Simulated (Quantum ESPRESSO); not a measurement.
# Angle-resolved view of bilayer T-SnS2, part 3 of 12

Wanted: the bands by layer, the work function or ionisation potential, and valence spectra of bilayer T-SnS2.

Quantum ESPRESSO 7.5; DFT, PBEsol, plane waves, ultrasoft GBRV pseudopotentials, scalar-relativistic (the session's first sound run).

So far, gap on the k-mesh (eV): step 2 (the crystal that the slab is cut from) 1.33.

### Step 4. Self-consistent run

The self-consistent run comes first.

Contents of scf.in:

```
&control
  calculation = 'scf'
  prefix = 'pes'
  outdir = './tmp'
  pseudo_dir = './pp'
  tprnfor = .true.
/
&system
  ibrav = 0
  nat = 6
  ntyp = 2
  ecutwfc = 40.0
  ecutrho = 200.0
  occupations = 'smearing'
  nbnd = 34
  smearing = 'fd'
  degauss = 0.00147
/
&electrons
  conv_thr = 6e-09
  mixing_beta = 0.3
  electron_maxstep = 120
  mixing_mode = 'local-TF'
/
ATOMIC_SPECIES
S 32.0600 s_pbesol_v1.4.uspp.F.UPF
Sn 118.7100 sn_pbesol_v1.4.uspp.F.UPF
CELL_PARAMETERS angstrom
 3.624150320 0.000000000 0.000000000
 -1.812075160 3.138606250 0.000000000
 0.000000000 0.000000000 24.091538590
ATOMIC_POSITIONS crystal
S 0.333333330 0.666666670 0.677951530
Sn 0.666666670 0.333333330 0.616706850
S 0.000000000 0.000000000 0.555342440
S 0.666666670 0.333333330 0.444632440
Sn 0.333333330 0.666666670 0.383360250
S 0.000000000 0.000000000 0.322020940
K_POINTS automatic
12 12 1 0 0 0
```

Command:

```sh
> OMP_NUM_THREADS=1 mpirun -n 8 pw.x -nk 8 -in scf.in > scf.out
```

Log:

```text
[banner, memory and clock lines left out]
Program PWSCF v.7.5 starts

          URL

     Message from routine setup:
     using ibrav=0 with symmetry is DISCOURAGED, use correct ibrav instead

     G-vector sticks info

     bravais-lattice index     =            0
     lattice parameter (alat)  =       6.8487  a.u.
     unit-cell volume          =    1849.2864 (a.u.)^3
     number of atoms/cell      =            6
     number of atomic types    =            2
     number of electrons       =        52.00
     number of Kohn-Sham states=           34
     kinetic-energy cutoff     =      40.0000  Ry
     charge density cutoff     =     200.0000  Ry
     scf convergence threshold =      6.0E-09
     mixing beta               =       0.3000
     number of iterations used =            8  local-TF  mixing
     Exchange-correlation= SLA  PW   PSX  PSC
                           (   1   4  10   8   0   0   0)

     celldm(1)=   6.848652  celldm(2)=   0.000000  celldm(3)=   0.000000
     celldm(4)=   0.000000  celldm(5)=   0.000000  celldm(6)=   0.000000

     crystal axes: (cart. coord. in units of alat)
               a(1) = (   1.000000   0.000000   0.000000 )
               a(2) = (  -0.500000   0.866025   0.000000 )
               a(3) = (   0.000000   0.000000   6.647500 )

     reciprocal axes: (cart. coord. in units 2 pi/alat)
               b(1) = (  1.000000  0.577350 -0.000000 )
               b(2) = (  0.000000  1.154701  0.000000 )
               b(3) = (  0.000000 -0.000000  0.150432 )

     PseudoPot. # 1 for S  read from file:
     ./pp/s_pbesol_v1.4.uspp.F.UPF
     Pseudo is Ultrasoft + core correction, Zval =  6.0
     Generated by new atomic code, or converted to UPF format
     Using radial grid of  907 points,  6 beta functions with:
                l(1) =   0
                l(2) =   0
                l(3) =   1
                l(4) =   1
                l(5) =   2
                l(6) =   2
     Q(r) pseudized with  8 coefficients,  rinner =    1.300   1.300   1.300
                                                       1.300   1.300

     PseudoPot. # 2 for Sn read from file:
     ./pp/sn_pbesol_v1.4.uspp.F.UPF
     Pseudo is Ultrasoft + core correction, Zval = 14.0
     Generated by new atomic code, or converted to UPF format
     Using radial grid of  891 points,  6 beta functions with:
                l(1) =   0
                l(2) =   0
                l(3) =   1
                l(4) =   1
                l(5) =   2
                l(6) =   2
     Q(r) pseudized with  8 coefficients,  rinner =    1.350   1.350   1.350
                                                       1.350   1.350

     atomic species   valence    mass     pseudopotential
     S                 6.00    32.06000     S ( 1.00)
     Sn               14.00   118.71000     Sn( 1.00)

      6 Sym. Ops. (no inversion) found

   Cartesian axes

     site n.     atom                  positions (alat units)
         1        S      tau(   1) = (  -0.0000000   0.5773503   4.5066827  )
         2        Sn     tau(   2) = (   0.5000000   0.2886751   4.0995587  )
         3        S      tau(   3) = (   0.0000000   0.0000000   3.6916388  )
         4        S      tau(   4) = (   0.5000000   0.2886751   2.9556941  )
         5        Sn     tau(   5) = (  -0.0000000   0.5773503   2.5483872  )
         6        S      tau(   6) = (   0.0000000   0.0000000   2.1406341  )

     number of k points=    19  Fermi-Dirac smearing, width (Ry)=  0.0015
                       cart. coord. in units 2pi/alat
        k(    1) = (   0.0000000   0.0000000   0.0000000), wk =   0.0138889
        k(    2) = (   0.0000000   0.0962250   0.0000000), wk =   0.0833333
        k(    3) = (   0.0000000   0.1924501   0.0000000), wk =   0.0833333
        k(    4) = (   0.0000000   0.2886751   0.0000000), wk =   0.0833333
        k(    5) = (   0.0000000   0.3849002   0.0000000), wk =   0.0833333
        k(    6) = (   0.0000000   0.4811252   0.0000000), wk =   0.0833333
        k(    7) = (   0.0000000  -0.5773503   0.0000000), wk =   0.0416667
        k(    8) = (   0.0833333   0.1443376   0.0000000), wk =   0.0833333
        k(    9) = (   0.0833333   0.2405626   0.0000000), wk =   0.1666667
        k(   10) = (   0.0833333   0.3367877   0.0000000), wk =   0.1666667
        k(   11) = (   0.0833333   0.4330127   0.0000000), wk =   0.1666667
        k(   12) = (   0.0833333   0.5292377   0.0000000), wk =   0.1666667
        k(   13) = (   0.1666667   0.2886751   0.0000000), wk =   0.0833333
        k(   14) = (   0.1666667   0.3849002   0.0000000), wk =   0.1666667
        k(   15) = (   0.1666667   0.4811252   0.0000000), wk =   0.1666667
        k(   16) = (   0.1666667   0.5773503   0.0000000), wk =   0.0833333
        k(   17) = (   0.2500000   0.4330127   0.0000000), wk =   0.0833333
        k(   18) = (   0.2500000   0.5292377   0.0000000), wk =   0.1666667
        k(   19) = (   0.3333333   0.5773503   0.0000000), wk =   0.0277778

     Dense  grid:    88501 G-vectors     FFT dimensions: (  32,  32, 216)

     Smooth grid:    63321 G-vectors     FFT dimensions: (  27,  27, 192)

     Initial potential from superposition of free atoms

     starting charge      49.9998, renormalised to      52.0000

     negative rho (up, down):  2.017E-04 0.000E+00
     Starting wfcs are   34 randomized atomic wfcs

     per-process dynamical memory:    93.0 Mb

     Self-consistent Calculation

     iteration #  1     ecut=    40.00 Ry     beta= 0.30
     Davidson diagonalization with overlap
     ethr =  1.00E-02,  avg # of iterations =  3.5

     negative rho (up, down):  5.816E-05 0.000E+00

     total energy              =    -414.27554832 Ry
     estimated scf accuracy    <       1.01169155 Ry

     iteration #  2     ecut=    40.00 Ry     beta= 0.30
     Davidson diagonalization with overlap
     ethr =  1.95E-03,  avg # of iterations =  1.4

     negative rho (up, down):  2.389E-04 0.000E+00

     total energy              =    -413.88246315 Ry
     estimated scf accuracy    <       0.66522947 Ry

     iteration #  3     ecut=    40.00 Ry     beta= 0.30
     Davidson diagonalization with overlap
     ethr =  1.28E-03,  avg # of iterations =  2.0

     negative rho (up, down):  3.172E-04 0.000E+00

     total energy              =    -414.04288155 Ry
     estimated scf accuracy    <       0.01996688 Ry

     iteration #  4     ecut=    40.00 Ry     beta= 0.30
     Davidson diagonalization with overlap
     ethr =  3.84E-05,  avg # of iterations =  9.5

     negative rho (up, down):  2.474E-03 0.000E+00

[...]
ethr =  4.14E-08,  avg # of iterations =  2.6

     negative rho (up, down):  3.197E-04 0.000E+00

     total energy              =    -414.04124009 Ry
     estimated scf accuracy    <       0.00000581 Ry

     iteration # 12     ecut=    40.00 Ry     beta= 0.30
     Davidson diagonalization with overlap
     ethr =  1.12E-08,  avg # of iterations =  3.8

     negative rho (up, down):  1.755E-04 0.000E+00

     total energy              =    -414.04123999 Ry
     estimated scf accuracy    <       0.00000166 Ry

     iteration # 13     ecut=    40.00 Ry     beta= 0.30
     Davidson diagonalization with overlap
     ethr =  3.19E-09,  avg # of iterations =  2.9

     negative rho (up, down):  4.093E-05 0.000E+00

     total energy              =    -414.04123981 Ry
     estimated scf accuracy    <       0.00000050 Ry

     iteration # 14     ecut=    40.00 Ry     beta= 0.30
     Davidson diagonalization with overlap
     ethr =  9.63E-10,  avg # of iterations =  1.9

     negative rho (up, down):  2.154E-05 0.000E+00

     total energy              =    -414.04123975 Ry
     estimated scf accuracy    <       0.00000042 Ry

     iteration # 15     ecut=    40.00 Ry     beta= 0.30
     Davidson diagonalization with overlap
     ethr =  8.07E-10,  avg # of iterations =  1.7

     negative rho (up, down):  1.968E-05 0.000E+00

     total energy              =    -414.04123967 Ry
     estimated scf accuracy    <       0.00000041 Ry

     iteration # 16     ecut=    40.00 Ry     beta= 0.30
     Davidson diagonalization with overlap
     ethr =  7.96E-10,  avg # of iterations =  2.0

     negative rho (up, down):  1.304E-05 0.000E+00

     total energy              =    -414.04123965 Ry
     estimated scf accuracy    <       0.00000015 Ry

     iteration # 17     ecut=    40.00 Ry     beta= 0.30
     Davidson diagonalization with overlap
     ethr =  2.93E-10,  avg # of iterations =  1.1

     negative rho (up, down):  3.808E-05 0.000E+00

     total energy              =    -414.04123973 Ry
     estimated scf accuracy    <       0.00000010 Ry

     iteration # 18     ecut=    40.00 Ry     beta= 0.30
     Davidson diagonalization with overlap
     ethr =  1.84E-10,  avg # of iterations =  2.2

     negative rho (up, down):  4.352E-05 0.000E+00

     total energy              =    -414.04123991 Ry
     estimated scf accuracy    <       0.00000011 Ry

     iteration # 19     ecut=    40.00 Ry     beta= 0.30
     Davidson diagonalization with overlap
     ethr =  1.84E-10,  avg # of iterations =  2.0

     negative rho (up, down):  4.352E-05 0.000E+00

     total energy              =    -414.04123992 Ry
     estimated scf accuracy    <       0.00000001 Ry

     iteration # 20     ecut=    40.00 Ry     beta= 0.30
     Davidson diagonalization with overlap
     ethr =  1.94E-11,  avg # of iterations =  2.0

     negative rho (up, down):  5.197E-05 0.000E+00

     End of self-consistent calculation

          k = 0.0000 0.0000 0.0000 (  7843 PWs)   bands (ev):

   -21.0096 -21.0096 -20.9746 -20.9746 -20.9611 -20.9321 -20.9321 -20.9253
   -20.8963 -20.8963 -14.0298 -13.8696 -12.2589 -11.9475  -5.7336  -4.9587
    -1.7616  -0.8365  -0.8365  -0.7086  -0.7086  -0.5805  -0.4140  -0.4140
    -0.2991  -0.2991   2.0610   2.8298   3.4651   3.5834   5.1107   5.1107
     5.2181   5.2181

          k = 0.0000 0.0962 0.0000 (  7828 PWs)   bands (ev):

   -21.0142 -21.0048 -20.9792 -20.9698 -20.9576 -20.9355 -20.9319 -20.9218
   -20.8997 -20.8962 -13.9494 -13.7897 -12.1951 -11.8884  -5.7125  -5.0049
    -1.8184  -1.4135  -1.2778  -1.0745  -0.9409  -0.8082  -0.6253  -0.4039
    -0.3606  -0.2214   2.4533   2.9274   3.8796   4.0040   5.0444   5.1371
     5.2862   5.4041

          k = 0.0000 0.1925 0.0000 (  7874 PWs)   bands (ev):

   -21.0283 -20.9932 -20.9931 -20.9580 -20.9501 -20.9410 -20.9303 -20.9143
   -20.9053 -20.8947 -13.7116 -13.5537 -12.0162 -11.7256  -5.6924  -5.2026
    -2.6696  -2.3941  -1.6550  -1.5204  -1.4759  -1.3763  -1.2372  -0.3754
    -0.3508  -0.1872   2.7048   2.8363   4.3750   4.5491   5.4482   5.5628
     5.6953   5.8406

          k = 0.0000 0.2887 0.0000 (  7896 PWs)   bands (ev):

   -21.0496 -21.0145 -20.9808 -20.9573 -20.9455 -20.9291 -20.9242 -20.9216
   -20.8933 -20.8888 -13.3303 -13.1767 -11.7637 -11.5060  -5.8451  -5.6671
    -3.6714  -3.3452  -2.3102  -1.9808  -1.9749  -1.8251  -1.2359  -0.4752
    -0.3885  -0.2398   2.1925   2.4710   4.5748   4.8295   5.9509   6.0321
     6.1118   6.2831

          k = 0.0000 0.3849 0.0000 (  7922 PWs)   bands (ev):

[...]
6.1239   6.5226

          k = 0.0000 0.4811 0.0000 (  7920 PWs)   bands (ev):

[...]
6.0858   6.3395

          k = 0.0000-0.5774 0.0000 (  7950 PWs)   bands (ev):

[...]
6.0595   6.1254

          k = 0.0833 0.1443 0.0000 (  7853 PWs)   bands (ev):

[...]
5.6774   5.7756

          k = 0.0833 0.2406 0.0000 (  7880 PWs)   bands (ev):

[...]
6.0141   6.1936

          k = 0.0833 0.3368 0.0000 (  7895 PWs)   bands (ev):

[...]
6.1871   6.4099

          k = 0.0833 0.4330 0.0000 (  7925 PWs)   bands (ev):

[...]
6.2273   6.4061

          k = 0.0833 0.5292 0.0000 (  7919 PWs)   bands (ev):

[...]
6.1959   6.3274

          k = 0.1667 0.2887 0.0000 (  7893 PWs)   bands (ev):

[...]
6.1109   6.4452

          k = 0.1667 0.3849 0.0000 (  7918 PWs)   bands (ev):

[...]
6.4423   6.5448

          k = 0.1667 0.4811 0.0000 (  7913 PWs)   bands (ev):

[...]
6.2565   6.5765

          k = 0.1667 0.5774 0.0000 (  7915 PWs)   bands (ev):

[...]
6.1333   6.5907

          k = 0.2500 0.4330 0.0000 (  7911 PWs)   bands (ev):

[...]
6.7205   6.8494

          k = 0.2500 0.5292 0.0000 (  7918 PWs)   bands (ev):

   -21.0553 -21.0199 -21.0108 -20.9753 -20.9485 -20.9222 -20.9131 -20.9014
   -20.8870 -20.8656 -11.7507 -11.6738 -11.3201 -11.2681  -7.2737  -7.2220
    -4.4645  -4.2540  -3.9151  -3.7710  -3.2801  -3.0303  -1.5558  -1.0998
    -0.8647  -0.5939   2.3343   2.4459   5.3052   5.6341   5.9076   6.2963
     6.9306   7.0830

          k = 0.3333 0.5774 0.0000 (  7905 PWs)   bands (ev):

   -21.0337 -21.0336 -20.9985 -20.9979 -20.9333 -20.9332 -20.9044 -20.8981
   -20.8980 -20.8686 -11.4773 -11.4507 -11.4189 -11.3840  -7.3719  -7.3351
    -4.2508  -4.1131  -4.0817  -3.8303  -3.5550  -3.5507  -1.4014  -1.0595
    -1.0427  -0.6220   2.3751   2.4690   5.4131   5.7006   5.7846   6.3665
     7.3540   7.4189

     the Fermi energy is     0.3903 ev

!    total energy              =    -414.04123989 Ry
     estimated scf accuracy    <          3.8E-09 Ry
     smearing contrib. (-TS)   =      -0.00000000 Ry
     internal energy E=F+TS    =    -414.04123989 Ry

     The total energy is F=E-TS. E is the sum of the following terms:
     one-electron contribution =   -2181.89609875 Ry
     hartree contribution      =    1108.32987251 Ry
     xc contribution           =    -118.74473208 Ry
     ewald contribution        =     778.26971843 Ry

     convergence has been achieved in  20 iterations

     negative rho (up, down):  5.197E-05 0.000E+00

     Forces acting on atoms (cartesian axes, Ry/au):

     atom    1 type  1   force =     0.00000000    0.00000000    0.00243967
     atom    2 type  2   force =     0.00000000   -0.00000000    0.00254590
     atom    3 type  1   force =     0.00000000    0.00000000    0.00077274
     atom    4 type  1   force =     0.00000000    0.00000000   -0.00063570
     atom    5 type  2   force =     0.00000000    0.00000000   -0.00265839
     atom    6 type  1   force =     0.00000000    0.00000000   -0.00246422

     Total force =     0.005155     Total SCF correction =     0.000258

     XML data file, charge density, pseudopotentials, collected wavefunctions

                                        0.00s GPU  (     215 calls)
```

Run time: 35 s. Hardware: 8 MPI ranks of Arm Neoverse V2, shared host; 4.6 min of CPU time.

This step gave:

```yaml
free_energy: -5633.3181 eV
fermi_energy: 0.3903 eV
gap_on_the_k_mesh: 1.354 eV
```

### Step 5. Planar potential and vacuum level

pp.x writes the bare plus Hartree potential and average.x takes its planar mean, whose flat part in the vacuum is the vacuum level.

Contents of pp.in:

```
&inputpp
  prefix = 'pes'
  outdir = './tmp'
  filplot = 'v.dat'
  plot_num = 11
/
```

Contents of average.in:

```
1
v.dat
1.0
400
3
3.779
```

Command:

```sh
> OMP_NUM_THREADS=1 pp.x -in pp.in > pp.out
> OMP_NUM_THREADS=1 average.x < average.in > average.out
```

Log:

```text
[banner, memory and clock lines left out]
Program POST-PROC v.7.5 starts

          URL

     ./tmp/pes.save/

     IMPORTANT: XC functional enforced from input :
     Exchange-correlation= PBESOL
                           (   1   4  10   8   0   0   0)
     Any further DFT definition will be discarded
     Please, verify this is what you really want

     G-vector sticks info

     negative rho (up, down):  5.197E-05 0.000E+00

     Calling punch_plot, plot_num =  11
     Writing data to file  v.dat
     Message from routine chdens:
     namelist plot not found or invalid, exiting
```

Elapsed: 2 s, on 1 MPI rank.

Numbers from this step:

| Item | Value |
| --- | --- |
| ionisation potential, upper face | 6.654 eV |
| upper vacuum level less the lowest empty level (Kohn–Sham affinity) | 5.300 eV |
| ionisation potential, lower face | 6.654 eV |

The planar mean, electrostatic potential oscillates, so the rows of the table below give means over windows of 1.84 Å about each position, cut where the curve ends. Its maxima inside the range that stand out by 2 % of the span (Å: eV): 8.4: -4.76, 10.1: -4.83, 12.0: 5.48, 14.0: -4.83, 15.7: -4.82. Its minima: 7.8: -9.02, 9.2: -12.5, 10.7: -9.07, 13.4: -9.10, 14.9: -12.5, 16.3: -9.06.

From the valence-band maximum. Planar mean, electrostatic potential against z; means over each step:

```csv
z (Å),"planar mean, electrostatic potential (eV)"
0.92,6.66
2.76,6.66
4.60,6.66
6.44,4.73
8.28,-7.72
10.12,-8.07
11.96,2.88
13.80,-7.24
15.64,-8.45
17.48,3.60
19.32,6.63
21.16,6.65
23.00,6.65
```

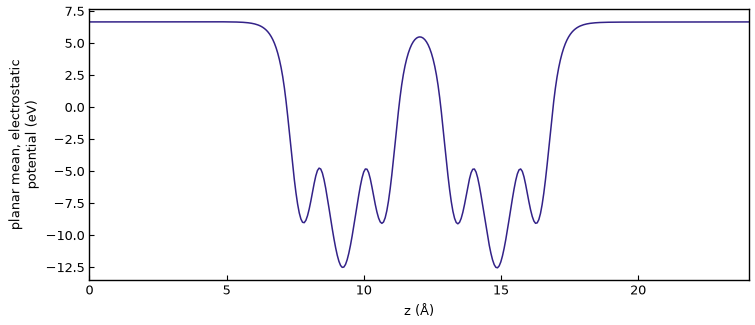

Planar mean, electrostatic potential, plotted against z.

The two faces' values are one reading in the middle of a slightly sloping vacuum; the faces differ by about 0.06 eV.

[end of part 3 of 12]

[Logs are printed without paths, hosts, clocks, repeated set-up lines and the standing remarks that a program may print on its own settings, such as how far it seeks lower states.]

[Hosts, paths, dates, database ids (printed as entryN), source tags and the programs' standing remarks are cut or masked in the printed files.]

[Maps of the electrostatic potential energy from the unnamed code leave out the sawtooth potential of an applied field or a dipole correction, so their vacuum need not be flat; work functions include it.]
